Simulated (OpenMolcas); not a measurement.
# Multiconfigurational calculation for Ti³⁺

Ti³⁺, among 6 point charges of −2 e at 1.72 Å, octahedron (Oh), whose field is part of the energies. Computed at this level: state-averaged CASSCF, active space 1 electron in the shell 3d, basis ANO-RCC-VDZP, DKH2 scalar Hamiltonian, spin-orbit coupling by RASSI with atomic mean-field integrals (OpenMolcas).

### Input file
```
&GATEWAY
Coord
1

Ti 0.0 0.0 0.0
Basis=ANO-RCC-VDZP
Group=XYZ
NoMove
AngMom=0.0 0.0 0.0
AMFI
XField
3 Angstrom 0
1.720000 0.000000 0.000000 -2.000000
0.000000 1.720000 0.000000 -2.000000
0.000000 0.000000 1.720000 -2.000000
&SEWARD
&RASSCF
FileOrb=start.orb
Symmetry=1
Spin=2
nActEl=1 0 0
Inactive=3 6
Ras2=5 0
CIRoot=5 5 1
SDav=5
CIMx=300
Iter=120 100
PrWF=0.3
OrbListing=Nothing
MaxOrb=0
>>> COPY $Project.JobIph JOB001
&RASSI
NrOfJobIphs=1 5
1 2 3 4 5
IphNames
JOB001
EJob
SpinOrbit
DIPRint=1.0
SOCoupling=1000.0
Subsets=2
Property=9
'ANGMOM' 1 'ANGMOM' 2 'ANGMOM' 3 'MLTPL  1' 1 'MLTPL  1' 2 'MLTPL  1' 3
'AMFI' 1 'AMFI' 2 'AMFI' 3
SOProperty=3
'ANGMOM' 1 'ANGMOM' 2 'ANGMOM' 3
```

The file start.orb holds starting orbitals from an earlier step. A driver script formed the levels outside the program, from RASSI's spin-orbit matrix and the active-space energies, averaged over the components of each term or state.

Hardware: 1 CPU thread, shared host.

Run as:
```bash
OMP_NUM_THREADS=1 MOLCAS_MEM=1689 MOLCAS_PROJECT=a pymolcas a.inp > a.log  # once for each step of the input, in one work folder
```

### Output (extracts)
```
--- SEWARD ---
Basis set label: TI.ANO-RCC...5S4P2D1F.

      Electronic valence basis set:
      ------------------
      Associated Effective Charge  22.000000 au
      Associated Actual Charge     22.000000 au
      Nuclear Model: Point charge

      Shell  nPrim  nBasis  Cartesian Spherical Contaminant
         s      21       5        X
         p      15       4        X
         d      10       2                 X
         f       6       1                 X
                  Relativistic Douglas-Kroll-Hess integrals:
                    - DKH order of Hamiltonian: 2
                    - DKH order of Properties : 0
                  Atomic mean-field integrals
--- RASSCF ---
Wave function specifications:
      -----------------------------

      Number of closed shell electrons          18
      Number of electrons in active shells       1
      Max number of holes in RAS1 space          0
      Max nr of electrons in RAS3 space          0
      Number of inactive orbitals                9
      Number of active orbitals                  5
      Number of secondary orbitals              20
      Spin quantum number                      0.5
      State symmetry                             1
Orbital specifications:
      -----------------------

      Symmetry species                           1   2
                                                ag  au
      Frozen orbitals                            0   0
      Inactive orbitals                          3   6
      Active orbitals                            5   0
      RAS1 orbitals                              0   0
      RAS2 orbitals                              5   0
      RAS3 orbitals                              0   0
      Secondary orbitals                         7  13
      Deleted orbitals                           0   0
      Number of basis functions                 15  19
      Number of CSFs                             5
      Number of root(s) required                 5
      Iter CI   SX   CI       RASSCF       Energy    max ROT     max BLB   max BLB  Level Ln srch  Step   QN
          iter iter root      energy       change     param      element    value   shift minimum  type update
 Nr of preliminary CI iterations:   1
        1   1    6    0  -862.10674407    0.00E+00  -1.62E-01*   5  11 2 -2.40E-01*  0.69   0.00    SX    NO
        2   1    6    0  -862.16513548   -5.84E-02* -5.59E-02    2  11 2 -2.55E-02*  0.77   0.00    SX    NO
        3   1    5    0  -862.16829525   -3.16E-03* -2.58E-02    4  10 2  8.88E-03*  0.78   0.00    SX    NO
        4   1    5    0  -862.16891846   -6.23E-04*  1.19E-02    6  12 2  4.09E-03*  0.78   0.00    SX    NO
        5   1    4    0  -862.16904713   -1.29E-04* -9.70E-03    6  12 2  1.84E-03*  0.78   1.84    LS   YES
        6   1    4    0  -862.16908081   -3.37E-05*  6.41E-04    4   7 2 -5.15E-04*  0.79   1.03    QN   YES
        7   1    4    0  -862.16908156   -7.46E-07*  5.89E-04    6   9 2 -2.58E-04*  0.79   1.92    LS   YES
        8   1    4    0  -862.16908178   -2.23E-07* -2.53E-04    6  16 2  1.44E-04*  0.79   1.00    QN   YES
        9   1    4    0  -862.16908184   -5.74E-08*  1.08E-04    6  16 2  6.59E-05   0.79   1.37    QN   YES
       10   1    4    0  -862.16908185   -8.57E-09  -1.98E-05    4   7 2  1.55E-05   0.79   1.14    QN   YES
      Convergence after 10 iterations
       11   1    4    0  -862.16908185   -4.36E-10  -1.98E-05    6   9 2  4.40E-06   0.79   1.14    QN   YES
      Natural orbitals and occupation numbers for root  1
      sym 1:  -0.000000  -0.000000   0.000000   1.000000   0.000000
      Natural orbitals and occupation numbers for root  2
      sym 1:  -0.000000   1.000000   0.000000   0.000000   0.000000
      Natural orbitals and occupation numbers for root  3
      sym 1:   1.000000  -0.000000  -0.000000   0.000000   0.000000
::    RASSCF root number  1 Total energy:   -862.19942076
::    RASSCF root number  2 Total energy:   -862.19942076
::    RASSCF root number  3 Total energy:   -862.19942076
::    RASSCF root number  4 Total energy:   -862.12357348
::    RASSCF root number  5 Total energy:   -862.12357348
--- RASSI ---
SPIN-FREE ENERGIES:
  (Shifted by EMIN (a.u.) =       -862.1994207618)

 SF State       Relative EMIN(au)   Rel lowest level(eV)    D:o, cm**(-1)      L_eff

     1             0.0000000000        0.0000000000              0.0000         2.0
     2             0.0000000000        0.0000000000              0.0000         2.0
     3             0.0000000000        0.0000000000              0.0000         2.0
     4             0.0758472847        2.0639097593          16646.5548         2.0
     5             0.0758472847        2.0639097593          16646.5548         2.0
     Dipole printing threshold changed to   1.00000000E+00
Eigenvalues of complex Hamiltonian:
   -----------------------------------
  (Shifted by EMIN (a.u.) =       -862.1994207618)

 SO State       Relative EMIN(au)   Rel lowest level(eV)    D:o, cm**(-1)     J-value

     1            -0.0002877463        0.0000000000              0.0000         1.0
     2            -0.0002877463        0.0000000000              0.0000         1.0
     3            -0.0002877463        0.0000000000              0.0000         1.9
     4            -0.0002877463        0.0000000000              0.0000         1.9
     5             0.0005593761        0.0230513752            185.9219         1.9
     6             0.0005593761        0.0230513752            185.9219         1.9
     7             0.0758553429        2.0719590093          16711.4764         1.1
     8             0.0758553429        2.0719590093          16711.4764         1.1
     9             0.0758553429        2.0719590093          16711.4764         2.1
    10             0.0758553429        2.0719590093          16711.4764         2.1
Weights of the five most important spin-orbit-free states for each spin-orbit state.

 SO State  Total energy (au)           Spin-free states, spin, and weights
 -------------------------------------------------------------------------------------------------------
    1        -0.000288       3 0.5  0.6666    2 0.5  0.1666    1 0.5  0.1666    5 0.5  0.0001    4 0.5  0.0000
    2        -0.000288       3 0.5  0.6666    2 0.5  0.1666    1 0.5  0.1666    5 0.5  0.0001    4 0.5  0.0000
    3        -0.000288       1 0.5  0.4999    2 0.5  0.4999    4 0.5  0.0001    3 0.5  0.0000    5 0.5  0.0000
    4        -0.000288       1 0.5  0.4999    2 0.5  0.4999    4 0.5  0.0001    3 0.5  0.0000    5 0.5  0.0000
    5         0.000559       3 0.5  0.3333    1 0.5  0.3333    2 0.5  0.3333    5 0.5  0.0000    4 0.5  0.0000
    6         0.000559       2 0.5  0.3333    3 0.5  0.3333    1 0.5  0.3333    4 0.5  0.0000    5 0.5  0.0000
    7         0.075855       5 0.5  0.9999    3 0.5  0.0001    2 0.5  0.0000    1 0.5  0.0000    4 0.5  0.0000
    8         0.075855       5 0.5  0.9999    3 0.5  0.0001    2 0.5  0.0000    1 0.5  0.0000    4 0.5  0.0000
    9         0.075855       4 0.5  0.9999    1 0.5  0.0001    2 0.5  0.0001    3 0.5  0.0000    5 0.5  0.0000
   10         0.075855       4 0.5  0.9999    1 0.5  0.0001    2 0.5  0.0001    3 0.5  0.0000    5 0.5  0.0000
 -------------------------------------------------------------------------------------------------------
```

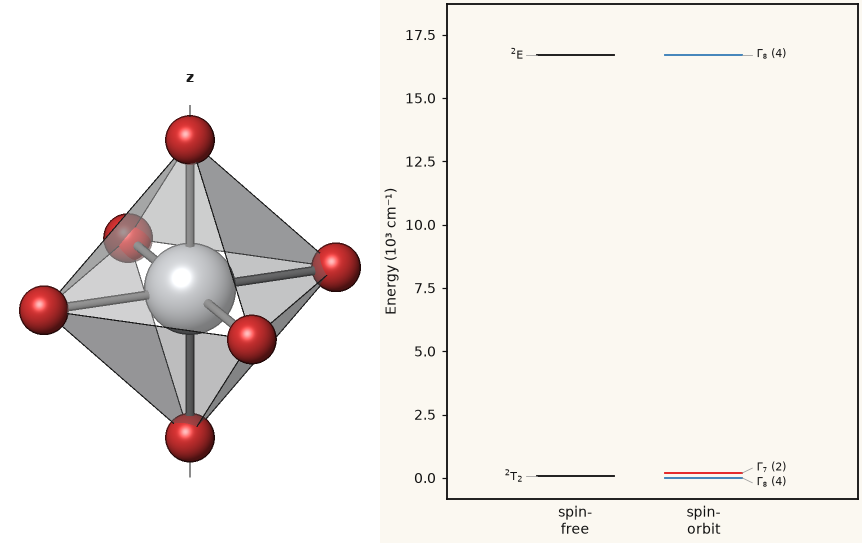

Figure 1. Ti³⁺ (3d) among 6 point charges of −2 e at 1.72 Å, arranged as: octahedron (Oh), with its levels. Labels give the representation in O, Td, D4 or D3 as the site allows (double group for half-integer spin) where it could be assigned and, in brackets, the degeneracy; spin-free states, where drawn, share the zero of the spin-orbit levels. The ground level is Γ₈, 4-fold degenerate, 100 % from states of spin multiplicity 2. The next level lies at 186 cm⁻¹ (Γ₇). The lowest spin-free state is ²T₂, from the free-ion D term; of the same spin there follows at 16,600 cm⁻¹ (²E) above it. A ligand-field fit to the spin-free states gives |10Dq| = 16,600 cm⁻¹.

### Results in brief

| quantity | value |
| --- | --- |
| outcome | converged |
| energy of the lowest spin-free term | −862.19942 hartree |
| energy of the lowest spin-orbit level | −862.19971 hartree |
| largest spread among components of a term | 0.0 cm⁻¹ |
| wall time | 2.2 s |

### Remarks

Caveats: point charges lack covalency, field too small at true ligand charges.
